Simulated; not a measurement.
# The substitutional impurity vanadium_Ca in CaC2 (C2/m) at charge −1, part 2 of 2

Aim: the structure, spin and electronic states of vanadium_Ca in CaC2 (C2/m) with charge −1. The model is a cell of 144 host atoms with 1 Ca taken out and 1 V put in.

Plane-wave PAW DFT, PBEsol; relaxation and single points of a defect supercell at fixed charge in a uniform background.

So far: Starting point; Geometry, PBEsol.

## Step 2: Geometry, PBEsol (continued)

Level of this step: plane-wave PAW DFT, PBEsol; relaxation of all atoms of a defect supercell at fixed charge in a uniform background.

The steps of the relaxation:

```csv
step,energy less that of the first step (eV),largest force component (eV/Å)
1,0.0000,11.6866
2,-9.6286,1.6328
3,-10.9778,1.2411
4,-11.4085,1.3766
5,-11.6007,0.7743
6,-11.6839,0.4735
7,-11.7102,0.1601
8,-11.7160,0.0673
9,-11.6949,0.2052
10,-11.7183,0.0249
11,-11.7185,0.0107
12,-11.7187,0.0042
```

Relaxation step 9 was tried and not accepted.

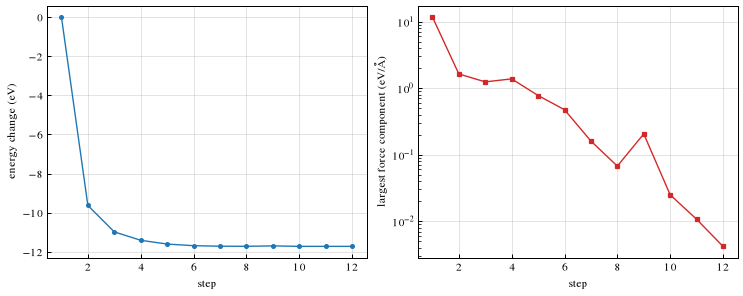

Energy and largest force along the relaxation.

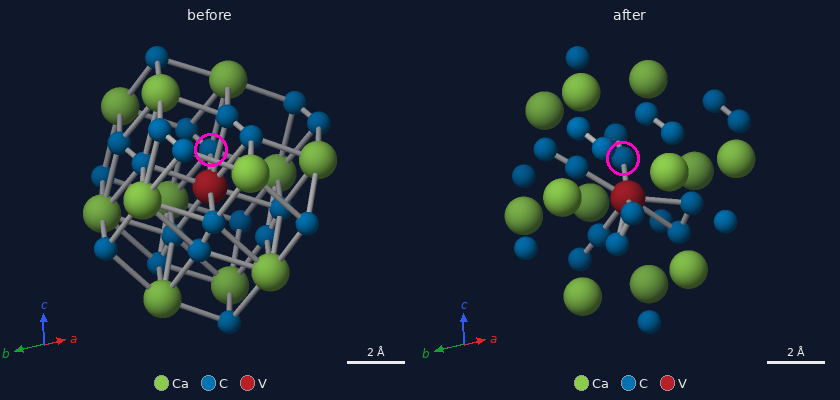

Before and after: the atoms that start within 5 Å of the centre. C93, which moves most, is ringed if it is among them.

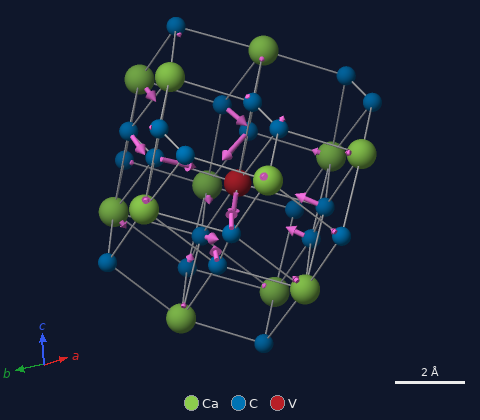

Displacements in the relaxation from the typed sites near the centre, exaggerated, the mean shift taken out; the longest in the cell stands for 0.67 Å.

The atoms that moved most (Å, from the sites as typed, ahead of the random displacement, the mean shift of all atoms taken out):

```csv
atom,dx,dy,dz,length
C93,0.059,0.613,0.269,0.672
C57,0.044,-0.608,0.263,0.664
C48,-0.216,-0.287,-0.293,0.464
V91,-0.224,0.010,0.382,0.443
C142,0.282,-0.059,0.312,0.425
C106,0.272,0.076,0.312,0.421
C84,-0.192,0.240,-0.236,0.387
C53,-0.183,-0.184,-0.218,0.339
```

The largest force component ends at 0.0042 eV/Å, within the tolerance of 0.01 eV/Å. The energy fell by 11.72 eV, counted from the randomly displaced start.

Neighbours of V91 at the end:

```csv
atom,distance (Å)
C96,1.955
C93,2.112
C57,2.114
C48,2.199
C84,2.280
C53,2.341
C89,2.385
C45,3.193
C94,3.198
C101,3.250
```

## Step 3: Levels and charges at this geometry

This run also reports how far each state near the gap is spread.

qm1.point/input.yaml reads:

```yaml
crystal:
  checkpoint: "../qm1.relax_smeared.run"
  host: checkpoint
total_charge: -1
basis:
  ecutwfc: 420
  xc_grid: 2
hamiltonian:
  xc: pbesol
kpoints:
  mp_grid: { grid: [1, 1, 1] }
scf:
  occupations: { method: fermi_dirac, width: 0.01 }
  max_iter: 80
output:
  forces: true
  eigenvalues: true
  charged_corrections:
    epsilon: [[4.32, 0.0, -0.05], [0.0, 3.7, 0.0], [-0.05, 0.0, 4.23]]
    static_epsilon: [[8.89, 0.0, 0.78], [0.0, 9.15, 0.0], [0.78, 0.0, 9.66]]
    defect_position: [0.550178, 0.467142, 0.623309]
  eigenstates: { localisation: true }
  populations: true
  band_densities: [{ bands: [v1, v1] }, { bands: [c1, c1] }]
  write_density: true
  write_potential: true
  volumetric_format: npy
checkpoint:
  read: "../qm1.relax_smeared.run"
  write: "../qm1.point.run"
  compress: false
  write_wavefunctions: false
  write_every: 100000
```

Command:

```
$ dft run input.yaml --threads 4 --pin off --max-ram 15073MiB --backend cpu --events-out ev --progress --plain --runs-dir out
```

Numbers of over 12 decimals in the logs are rounded to 6 here.

What it wrote:

```text
[...]
crystal.checkpoint: the structure is that of <dir>, a `relax` run, at its step 12: its result, under pbesol at a charge of -1 e; 144 atoms read, 0 with a starting moment; crystal.structure_sha256 for this input is
[...]
Crystal: 144 atoms, lattice volume = 2253.043 Å³
Basis set: ecut = 420 eV, 44029 PW (Γ), exchange–correlation on 216×162×200 points (8 copies of the dense FFT grid, shifted against one another)
Bands: 578, of which v1, the nominal top of the filled ones, is band 434 counted from 1 (433 counted from 0)
Symmetry: 1 space group operations
[...]
k-points: 1
[...]
Stability of the state it starts from, as read at its close in the unpolarized treatment: not read negative (Ritz values of 1 − χ₀K, real part plus size of imaginary part, from 1.1 to 1.5, by its mixing steps under no symmetry)
[...]
SCF iter   1: F=—  HF=-110854.216247 eV  |F-HF|=—  |Δ(HF+E_count)|=         —  Δρ=3.35e-7  dr2=1.56e-9  ethr=1.00e-12  ⟨swp⟩=4.0  Hψ=1387  notcnv=0
[...]
SCF iter   2: F=-110854.216247 eV  HF=-110854.216247 eV  |F-HF|=5.82e-11  |Δ(HF+E_count)|=  2.33e-10  Δρ=9.42e-8  dr2=2.52e-10  ethr=1.00e-12  ⟨swp⟩=7.0  Hψ=2225  notcnv=0
SCF 1 converged in 2 iterations: F = -110854.216247 eV  dr2 = 2.52e-10
[...]
SCF converged after 2 iterations
Free energy (F): -110854.216247 eV
[...]
Internal energy: -110854.216247 eV  (E = F + TS)
E sigma→0 (E₀):  -110854.216247 eV
Fermi energy:    6.549756 eV
[...]
--- Forces (eV/Å), atoms counted from 1 ---
  atom   1  Ca     0.00047786    -0.00015385    -0.00020719
  atom   2  Ca     0.00028210    -0.00027764     0.00053437
  [... 42 atoms left out ...]
  atom  45  C     -0.00061080    -0.00143068    -0.00012256
  [... 2 atoms left out ...]
  atom  48  C      0.00234384     0.00030394    -0.00416690
  [... 4 atoms left out ...]
  atom  53  C     -0.00332216    -0.00197265    -0.00005131
  [... 3 atoms left out ...]
  atom  57  C     -0.00223417     0.00120666    -0.00276189
  [... 26 atoms left out ...]
  atom  84  C      0.00250092    -0.00060408    -0.00243208
  [... 4 atoms left out ...]
  atom  89  C     -0.00299892    -0.00011618     0.00124270
  [... 1 atom left out ...]
  atom  91  V      0.00194379     0.00208763     0.00223036
  [... 1 atom left out ...]
  atom  93  C     -0.00090079    -0.00193445    -0.00414386
  atom  94  C     -0.00105359     0.00175244     0.00061729
  [... 1 atom left out ...]
  atom  96  C     -0.00176445     0.00014954    -0.00026358
  [... 48 atoms left out ...]
  max |Σ_I F_I| component: 2.99e-6 eV/Å
[...]
F Makov-Payne    = n/a  (the rows are of the electrons' constant alone; dft place-levels tells what screens the charge)
[...]
--- Band table (eV) ---
[...]
--- Löwdin populations: 144 sites ---
  site symbol       q [e]
     0     Ca      8.3874
     1     Ca      8.3865
  [... 42 atoms left out ...]
    44      C      4.6788
  [... 2 atoms left out ...]
    47      C      4.6747
  [... 4 atoms left out ...]
    52      C      4.7033
  [... 3 atoms left out ...]
    56      C      4.4429
  [... 26 atoms left out ...]
    83      C      4.6622
  [... 4 atoms left out ...]
    88      C      4.6873
  [... 1 atom left out ...]
    90      V     12.1334
  [... 1 atom left out ...]
    92      C      4.4475
    93      C      4.6638
  [... 1 atom left out ...]
    95      C      4.4739
  [... 48 atoms left out ...]
  spilling = 0.013397 (of n_electrons = 868.000000)
--- Band densities, each state counted as filled ---
  window                                       electrons  max residual (eV)  cut levels
  bands: [v1, v1]                               2.000000             2.8e-9           0
  bands: [c1, c1]                               2.000000             5.1e-6           0
```

Elapsed: 37 s, on 4 threads of Arm Neoverse V1, shared host; peak memory 3.4 GiB.

States next to the filling edge at the first k-point, on the run's own zero (eigenstates.tsv). The participation number counts the atoms that a state is spread over, of 144; bands count from 0.

```csv
spin,band,energy (eV),occupation,participation,largest share on,share
both,428,4.424,2.00,38.1,C42,0.08
both,429,4.431,2.00,27.1,C113,0.11
both,430,4.467,2.00,32.6,C108,0.08
both,431,4.563,2.00,12.8,C48,0.15
both,432,6.177,2.00,8.7,V91,0.31
both,433,6.354,2.00,5.3,V91,0.40
both,434,6.746,0.00,32.2,V91,0.16
both,435,6.807,0.00,3.5,V91,0.52
both,436,7.210,0.00,110.0,C70,0.02
both,437,7.235,0.00,104.9,C131,0.02
both,438,7.268,0.00,99.0,C129,0.02
```

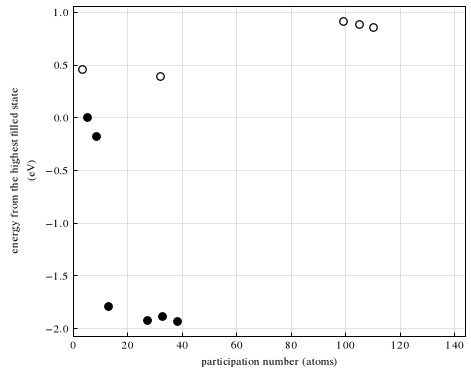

States next to the filling edge at the first k-point: energy against spread. Filled marks are occupied, open marks empty.

Under PBEsol at the zone centre alone, the highest filled state is spread over 5 of 144 atoms, and the lowest empty one, 0.39 eV above it, is spread over 32 of 144 atoms.

Valence electrons by atom (Löwdin), nearest atoms first, with the excess over far atoms of the same element, which can also hold differences between inequivalent host sites (the log counts sites from 0):

```csv
atom,distance from the centre (Å),electrons,excess
V91,0.44,12.133,-
C93,1.98,4.447,-0.246
C57,1.99,4.443,-0.250
C48,2.23,4.675,-0.018
C84,2.30,4.662,-0.031
C96,2.35,4.474,-0.219
C53,2.59,4.703,0.010
C89,2.62,4.687,-0.006
```

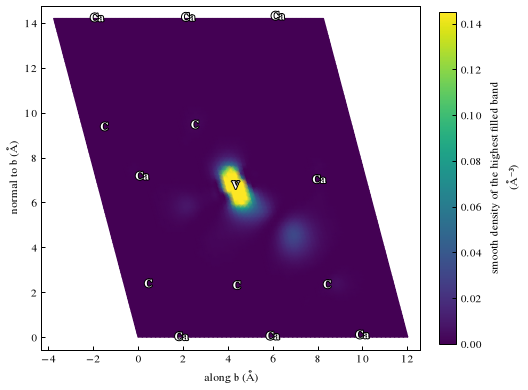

Smooth density of the highest filled band in the bc plane at fractional x = 0.550, through the centre, with atoms of Ca and C and V within 0.45 Å of it.

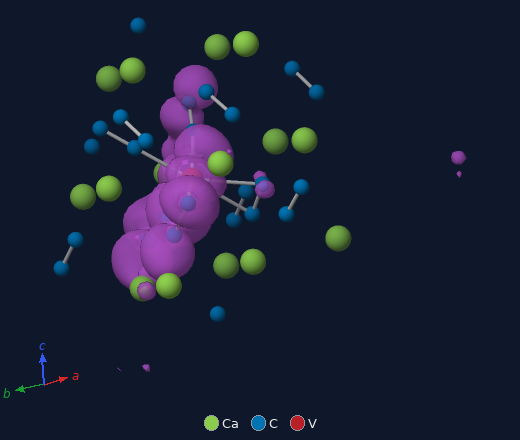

Surface of smooth density of the highest filled band = 0.01 Å⁻³, which holds about 70 % of the integral of its size. Atoms within 5.5 Å of the centre are drawn.

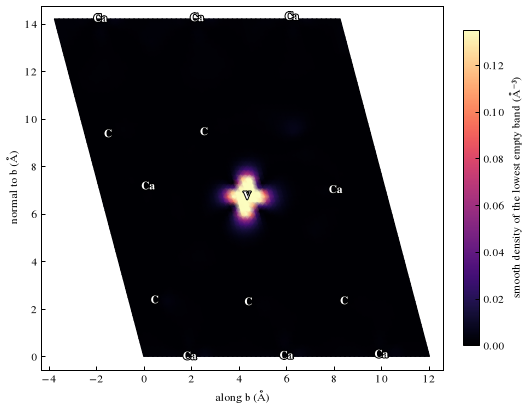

Smooth density of the lowest empty band in the bc plane at fractional x = 0.550, through the centre, with atoms of Ca and C and V within 0.45 Å of it.

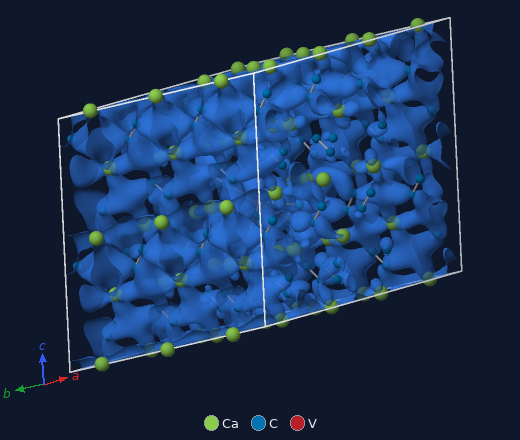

Surface of smooth density of the lowest empty band = 0.0012 Å⁻³, which holds about 70 % of the integral of its size.

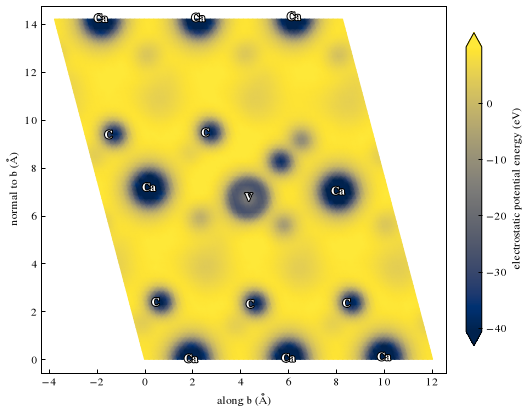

Electrostatic potential energy in the bc plane at fractional x = 0.550, through the centre, with atoms of Ca and C and V within 0.45 Å of it. With pseudopotentials it is smooth inside the atoms' cores, unlike the true potential.

From the caveats of place-levels on the PBEsol run of this state at the zone centre alone, each cut to its opening words:

- charge −1: its only k-point is the zone centre, where a defect's energies can be off by tenths of an eV or more

## Step 4: Results

* charge: −1
* total moment: none, the run has no spin polarisation
* energy over the lowest state of this charge, uncorrected: 0.31 eV
* energy gained in the first finished relaxation of this state as set up: 11.72 eV, from the randomly displaced start
* largest displacement from the ideal sites: 0.67 Å
* neighbours of V91: C 1.96, C 2.11, C 2.11, C 2.20, C 2.28, C 2.34, C 2.39 Å
* move of V91 off its site: 0.44 Å
* highest filled state at the first k-point: spread over 5 of 144 atoms
* lowest empty state at the first k-point: 0.39 eV above it, spread over 32 of 144 atoms

**Reading.** At charge −1 the cell relaxes by 11.72 eV from its start (a figure that depends in part on that start) in its first finished relaxation; after the last one (PBEsol) atoms stand up to 0.67 Å from the ideal sites; at the first k-point the highest filled state is spread over 5 of 144 atoms and the lowest empty one lies 0.39 eV above it. place-levels (PBEsol) holds charge −1 at 2 μB (lowest) and 0 μB (0.32 eV over the lowest). Another run of this charge, with another spin or start, lies 0.31 eV lower under PBEsol at the zone centre alone, so this is not the ground state. The energy fell by 11.719 eV from the randomly displaced start; against the sites as typed, C93 ends farthest off, by 0.67 Å, once the mean shift is taken out. Limits: sampling at the zone centre alone can move energies of charged and open-shell states by tenths of an eV or more in cells of this size; PBEsol makes the gap too small and tends to spread out bound carriers.

[Logs are printed without paths, hosts, clocks, repeated set-up lines and the standing remarks that a program may print on its own settings, such as how far it seeks lower states.]

[Hosts, paths, dates, database ids (printed as entryN), source tags and the programs' standing remarks are cut or masked in the printed files.]

[A defect's name tells the site on which it was built; relaxed atoms can leave that site.]

[For some hosts the program warned that the k-mesh of the response run may be too coarse for force constants and the static dielectric constant; such warnings are not shown here.]
